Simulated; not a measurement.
# C₂H₅AlF₂: one molecule under many settings, part 2 of 2

Gaussian basis; the settings change from run to run. The steps go on from the part before.

### Step 9. PBE0-DH/aug-cc-pVTZ

Options: charge -1, multiplicity 2.

in.yaml reads:

```yaml
crystal:
  periodic: [false, false, false]
  atoms:
    - {symbol: C, position_ang: [-1.149329, -0.976621, 0.786254]}
    - {symbol: Al, position_ang: [0.634075, -0.279121, 0.466767]}
    - {symbol: C, position_ang: [0.867935, 1.087571, -1.000540]}
    - {symbol: F, position_ang: [0.421787, 0.548175, -2.191189]}
    - {symbol: F, position_ang: [0.055188, 2.171963, -0.731838]}
    - {symbol: H, position_ang: [-1.169391, -2.065276, 0.671198]}
    - {symbol: H, position_ang: [-1.888936, -0.549808, 0.105648]}
    - {symbol: H, position_ang: [-1.471141, -0.767811, 1.811830]}
    - {symbol: H, position_ang: [1.918748, -0.717784, 1.291252]}
    - {symbol: H, position_ang: [1.864064, 1.497515, -1.206284]}
basis:
  gaussian: {orbitals: aug-cc-pVTZ}
total_charge: -1
magnetization: {spin_polarized: true, initial_magnetization: 1}
hamiltonian: {xc: {name: PBE0-DH}}
```

Started as:

```
> dft run in.yaml --threads 4 --pin off --events-out ev --progress --plain --max-ram 10444MiB
```

Output:

```text
Functional definition: PBE0-DH
  name "PBE0-DH"
  cite "Brémond & Adamo, J. Chem. Phys. 135, 024106 (2011) doi:10.1063/1.3604569"
  cite "Perdew, Burke & Ernzerhof, Phys. Rev. Lett. 77, 3865 (1996) doi:10.1103/PhysRevLett.77.3865"
  parameter a = 1/2
  parameter c = 1/8
  exchange = (1 - a)*pbe_x + a*exact_x
  correlation = (1 - c)*pbe_c + c*(mp2_os + mp2_ss)
2043 factors; integrals over basis functions are off by at most 1.2e-3 eV
mean field evaluation 1: about -14169.6412 eV, gradient 2.8e1 eV
mean field evaluation 2: about -14169.7139 eV, gradient 2.8e1 eV
mean field evaluation 4: about -14173.6615 eV, gradient 2.0e0 eV
mean field evaluation 8: about -14173.6928 eV, gradient 2.4e-1 eV
mean field evaluation 16: about -14173.6940 eV, gradient 6.3e-3 eV
mean field evaluation 32: about -14172.7928 eV, gradient 5.2e0 eV
mean field evaluation 64: about -14173.2873 eV, gradient 1.3e0 eV
mean field -14173.69396075 eV, -520.8736457826 hartree, gradient 9.1e-6 eV, S^2 0.754623; 10 other end points of the search recorded, 0 dependent functions left out
9 core orbitals not correlated: weight in the atoms' cores, before any rotation towards them, 1.000 or more for the frozen orbitals, at most 0.000 for the correlated occupied ones
reference -14173.69400445 eV, -520.8736473888 hartree; 16, 15 occupied and 324, 325 virtual orbitals, 2043 factors
second order -31.67053310 eV of doubles, -0.00000000 eV of singles
Total energy: -14177.65282109 eV, -521.0191312169 hartree
```

Wall time 62 s (4 threads of Arm Neoverse V1, shared host); peak memory 1.8 GiB.

⟨S²⟩ 0.755.

### Step 10. wB97M-V/aug-pcseg-2

This run has atoms shaken by 0.03 Å.

in.yaml reads:

```yaml
crystal:
  periodic: [false, false, false]
  atoms:
    - {symbol: C, position_ang: [-1.185083, -0.973652, 0.771332]}
    - {symbol: Al, position_ang: [0.667963, -0.286879, 0.476279]}
    - {symbol: C, position_ang: [0.823763, 1.099261, -0.974121]}
    - {symbol: F, position_ang: [0.430625, 0.596906, -2.161710]}
    - {symbol: F, position_ang: [0.058667, 2.211995, -0.712869]}
    - {symbol: H, position_ang: [-1.157738, -2.079400, 0.683663]}
    - {symbol: H, position_ang: [-1.886875, -0.535639, 0.059812]}
    - {symbol: H, position_ang: [-1.486619, -0.790685, 1.850625]}
    - {symbol: H, position_ang: [1.923316, -0.728037, 1.277335]}
    - {symbol: H, position_ang: [1.885476, 1.503291, -1.185681]}
basis:
  gaussian: {orbitals: aug-pcseg-2}
hamiltonian: {xc: {name: wB97M-V}}
```

Launched as before.

Output:

```text
Functional definition: wB97M-V
  name "wB97M-V"
  cite "Mardirossian & Head-Gordon, J. Chem. Phys. 144, 214110 (2016) doi:10.1063/1.4952647"
  cite "Becke, J. Chem. Phys. 107, 8554 (1997) doi:10.1063/1.475007"
  cite "Vydrov & Van Voorhis, J. Chem. Phys. 133, 244103 (2010) doi:10.1063/1.3521275"
  # Of w^i u^j: cxij and so on, Table III.
  parameter omega = 0.3/bohr
  parameter cx = 0.15
  parameter cx01 = 1.007
  parameter cx10 = 0.259
  parameter css00 = 0.443
  parameter css04 = -1.437
  parameter css10 = -4.535
  parameter css20 = -3.390
  parameter css43 = 4.278
  parameter cos00 = 1.000
  parameter cos10 = 1.358
  parameter cos20 = 2.924
  parameter cos21 = -8.812
  parameter cos60 = -1.390
  parameter cos61 = 9.142
  parameter b = 6.0
  parameter c = 0.01
  gx(w, u) = 1 - cx + cx01*u + cx10*w
  gss(w, u) = css00 + css04*u^4 + css10*w + css20*w^2 + css43*w^4*u^3
  gos(w, u) = cos00 + cos10*w + (cos20 + cos21*u)*w^2 + (cos60 + cos61*u)*w^6
  exchange = spin_sum(e_x_unif_sr(omega)*gx(b97_w, b97_u_x)) + cx*exact_x_sr(omega) + exact_x_lr(omega)
  correlation = spin_sum(e_c_pw_mod_same_spin*gss(b97_w, b97_u_same))
      + integral(e_c_pw_mod_opposite_spin*gos(b97_w_opposite, b97_u_opposite)) + vv10(b, c)
1424 factors; their error is unknown
627 factors; integrals over basis functions are off by at most 2.4e-5 eV
mean field evaluation 1: about -14180.5503 eV, gradient 5.1e1 eV
mean field evaluation 2: about -14182.1394 eV, gradient 4.5e1 eV
mean field evaluation 4: about -14185.9508 eV, gradient 2.4e0 eV
mean field evaluation 8: about -14185.9648 eV, gradient 1.1e-1 eV
mean field evaluation 16: about -14185.9531 eV, gradient 2.1e-4 eV
mean field -14185.95311944 eV, -521.3241615552 hartree, gradient 1.3e-5 eV, S^2 0.000000; 0 other end points of the search recorded, 0 dependent functions left out
reference -14185.95320845 eV, -521.3241648260 hartree; 24, 24 occupied and 325, 325 virtual orbitals, 1424 factors
Total energy: -14185.95320845 eV, -521.3241648260 hartree
```

Wall time 20 s (4 threads of Arm Neoverse V1, shared host); peak memory 1.3 GiB.

### Step 11. The runs in one table

| level | charge | multiplicity | geometry | functions | energy (eV) | time |
| --- | --- | --- | --- | --- | --- | --- |
| HSE06/aug-cc-pVTZ | 0 | 1 | relaxed | 349 | -14177.548 | 16 s |
| B2GP-PLYP/aug-pcseg-2 | 0 | 3 | relaxed | 349 | -14173.703 | 94 s |
| wB97/def2-SVPD | -1 | 2 | relaxed | 150 | -14176.620 | 10 s |
| PBEsol/pcseg-2 | 1 | 2 | shaken | 224 | -14142.480 | 18 s |
| LC-wPBE/aug-cc-pVTZ | 0 | 1 | relaxed | 349 | -14182.544 | 7 s |
| wB97M-V/ANO-RCC-VTZP | 0 | 1 | relaxed, point charge | 224 | -14204.177 | 12 s |
| revPBE/aug-cc-pVDZ | 0 | 1 | shaken | 164 | -14179.232 | 1.6 s |
| PBE0-DH/aug-cc-pVTZ | -1 | 2 | relaxed | 349 | -14177.653 | 62 s |
| wB97M-V/aug-pcseg-2 | 0 | 1 | shaken | 349 | -14185.953 | 20 s |

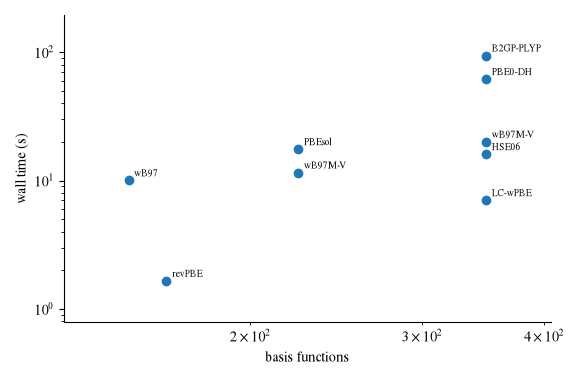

Wall time against the number of basis functions (shared host).

### Step 12. Summary of results

The summary covers parts 1 to 2.

| quantity | value |
| --- | --- |
| runs | 9 |
| quickest | revPBE/aug-cc-pVDZ, 1.6 s |
| slowest | B2GP-PLYP/aug-pcseg-2, 94 s |
| spread of total energies, same state and geometry | 5.0 eV |
| dipole, same state and geometry | 1.88 to 1.97 D |

**Reading.** B2GP-PLYP/aug-pcseg-2 took 57 times as long as revPBE/aug-cc-pVDZ. The jobs differ in tasks and options as well as level. Total energies at one charge and spin differ by 5 eV between levels, so only differences within one level mean anything. At the PBE0-D4/def2-TZVP geometry and in the same state, the sound runs without point charges leave forces up to 0.26 eV/Å (LC-wPBE/aug-cc-pVTZ).
